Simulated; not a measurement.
# CHSi (doublet): trial inputs and their diagnosis at distance Si1–C2 = 1.356 Å

2 inputs are run for CHSi (doublet) as typed; the log has to tell whether the result can be used and what must change.

Method: the settings change from run to run; program: unnamed code, Gaussian basis.

24 further runs of the same task are left out: 1 for a mislabelled method, 5 for a known fault of the program, 16 that didn't finish, 2 set aside as unsound or not needed.

## 1. What is computed

The geometry derives from a PBE0/def2-TZVP stationary point (not a proven minimum). One bond is set to the value named and the two fragments are kept rigid.

3 atoms, charge 0, spin multiplicity 2.

Atoms are counted from 1 here; the program's logs count them from 0.

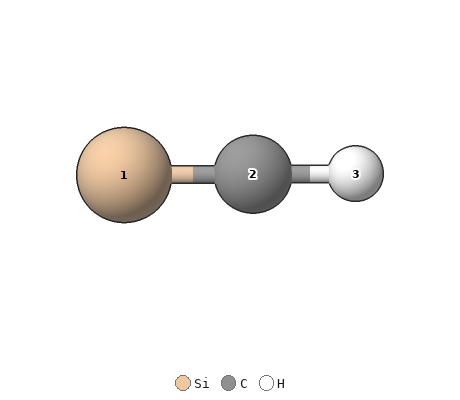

The structure; silicon light orange, carbon grey, hydrogen white; atoms are numbered from 1 in the order of the file.

## 2. Attempt 1

in.yaml

```yaml
crystal:
  periodic: [false, false, false]
  atoms:
    - {symbol: Si, position_ang: [0.000000, 0.000000, 1.263808]}
    - {symbol: C, position_ang: [0.000000, 0.000000, -0.092192]}
    - {symbol: H, position_ang: [0.000000, 0.000000, -1.171615]}
basis:
  gaussian: {orbitals: STO-3G, point_charges: [{charge: 0.50, position_ang: [3.863, -0.599, 0.069]}]}
magnetization: {spin_polarized: false, initial_magnetization: 1}
correlation: {active_space: {window: {electrons: 2, orbitals: 200}}}
accuracy: high
scf: {lower_state_search: full}
```

Started as:

```
$ dft run in.yaml --threads 1 --pin off --events-out ev --progress --plain --max-ram 2393MiB
```

The log of the run:

```text
Functional definition: HF
  name "HF"
  cite "Fock, Z. Phys. 61, 126 (1930) doi:10.1007/BF01340294"
  parent pbe
  exchange = exact_x
  correlation = 0
245 factors; integrals over basis functions are off by at most 1.4e-8 eV
mean field evaluation 1: about -8794.8420 eV, gradient 2.1e1 eV
mean field evaluation 2: about -8794.8509 eV, gradient 2.0e1 eV
mean field evaluation 4: about -8796.5207 eV, gradient 2.1e0 eV
mean field evaluation 8: about -8796.5781 eV, gradient 1.5e-1 eV
mean field evaluation 16: about -8796.5820 eV, gradient 2.1e-8 eV
mean field evaluation 32: about -8797.2845 eV, gradient 1.9e0 eV
mean field evaluation 64: about -8797.2685 eV, gradient 1.9e-1 eV
mean field evaluation 96: about -8729.6348 eV, gradient 3.7e1 eV
mean field evaluation 128: about -8797.3259 eV, gradient 2.3e-8 eV
mean field evaluation 160: about -8797.3157 eV, gradient 1.3e-1 eV
mean field -8797.32586339 eV, -323.2957624381 hartree, gradient 1.7e-8 eV, S^2 0.750000; 18 other end points of the search recorded, 0 dependent functions left out
reference -8797.32586339 eV, -323.2957624381 hartree; 11, 10 occupied and 4, 5 virtual orbitals, 245 factors
Error: 2 electrons in 200 orbitals form no window around the highest filled level of the reference
```

It took 0.27 s on 1 thread of Intel Xeon Platinum 8488C, shared host.

**Diagnosis.** The run stopped with an error. The active window can't be built from these electrons and orbitals. Fix: choose counts that fit the spin, the electrons and the basis.

## 3. Attempt 2

in.yaml

```yaml
crystal:
  periodic: [false, false, false]
  atoms:
    - {symbol: Si, position_ang: [0.000000, 0.000000, 1.263808]}
    - {symbol: C, position_ang: [0.000000, 0.000000, -0.092192]}
    - {symbol: H, position_ang: [0.000000, 0.000000, -1.171615]}
basis:
  gaussian: {orbitals: 6-31G, point_charges: [{charge: 0.50, position_ang: [3.383, -0.525, 0.596]}]}
magnetization: {spin_polarized: false, initial_magnetization: 1}
hamiltonian: {pseudopotentials: {relativity: none}}
correlation: {method: fic_mrcisd_q, electrons: outside_noble_gas}
```

Same command.

The log of the run:

```text
Error: this correlation method needs an active space: name one as the reference
```

It took 0.03 s on 1 thread of Intel Xeon Platinum 8488C, shared host.

What is wrong: The run was refused. This method needs an active space and has none. To mend it, add an active_space block.

## 4. Summary

```tsv
attempt	level	ended	cause	time
1	CASSCF(2,200)/STO-3G	stopped by an error	the active window can't be built from these electrons and orbitals	0.27 s
2	'fic_mrcisd_q'/6-31G	refused	this method needs an active space and has none	0.03 s
```

1 stopped by an error, 1 refused.
